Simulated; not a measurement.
# A wrong correction and its price: Br_i in BaBr₂

A Br interstitial, placed in a void with 5 neighbours (Br_i) in BaBr₂ (Pnma), in a supercell of 72 atoms. The energies are PBEsol results of an electronic-structure code. The same total energies are turned into formation energies twice: with the image charges screened by the host's static dielectric constant, and with no image correction.

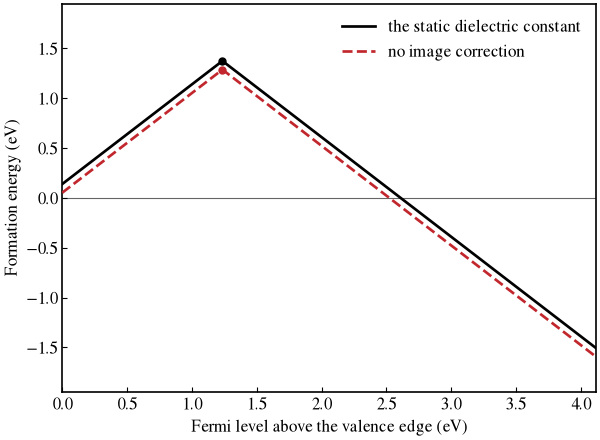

| charge state | static dielectric constant (eV) | no image correction (eV) | difference (eV) |
| --- | --- | --- | --- |
| +1 | 0.14 | 0.05 | −0.09 |
| 0 | 1.64 | 1.64 | 0.00 |
| −1 | 2.61 | 2.52 | −0.09 |

A very large dielectric constant was given, which removes the image correction; the state +1 shifts down by 0.09 eV, while the neutral one stays. ε(+1/−1) moves from 1.24 to 1.24 eV above the valence edge. Energies are for the Fermi level at the valence edge, with pure elements as references.

Values given without a source come from calculations.

Wall times in the study that this comes from, which may hold more runs than are used here, all on 4 threads of Arm Neoverse V1, shared host:

| run | level | formula | atoms | charge | k-mesh | cutoff | runs | wall time |
| --- | --- | --- | --- | --- | --- | --- | --- | --- |
| relaxation of atoms | PBEsol | Ba24Br49 | 73 | -1 | 1×1×1 | 420 eV | 1 | 15 min |
| relaxation of atoms | PBEsol, spin-polarised | Ba24Br49 | 73 | 0 | 1×1×1 | 420 eV | 1 | 41 min |
| relaxation of atoms | PBEsol | Ba24Br49 | 73 | +1 | 1×1×1 | 420 eV | 1 | 19 min |
| relaxation of atoms | PBEsol | BaBr2 | 36 | 0 | 2×1×1 | 420 eV | 1 | 23 s |
| SCF and bands | PBEsol | BaBr2 | 12 | 0 | 4×6×3 | 420 eV | 2 | 79 s each |
| SCF, from a saved state | PBEsol | Ba24Br49 | 73 | -1 | 2×2×2 | 420 eV | 1 | 7.7 min |
| SCF, from a saved state | PBEsol, spin-polarised | Ba24Br49 | 73 | 0 | 2×2×2 | 420 eV | 2 | 21 to 24 min each |
| SCF and fields at the nuclei, from a saved state | PBEsol, spin-polarised | Ba24Br49 | 73 | 0 | 2×2×2 | 420 eV | 1 | 16 min |
| SCF, from a saved state | PBEsol | Ba24Br49 | 73 | +1 | 2×2×2 | 420 eV | 1 | 8.4 min |
| SCF | PBEsol | BaBr2 | 36 | 0 | 4×2×2 | 420 eV | 1 | 19 s |
| place-levels (post-processing) | PBEsol | Ba24Br49 | 73 | 0 | – | – | 1 | 0.38 s |
| place-levels (post-processing) (altered settings) | PBEsol | Ba24Br49 | 73 | 0 | – | – | 1 | 0.37 s |

Each time is that of one step. Some steps read the files of earlier runs, which need not all be listed here.
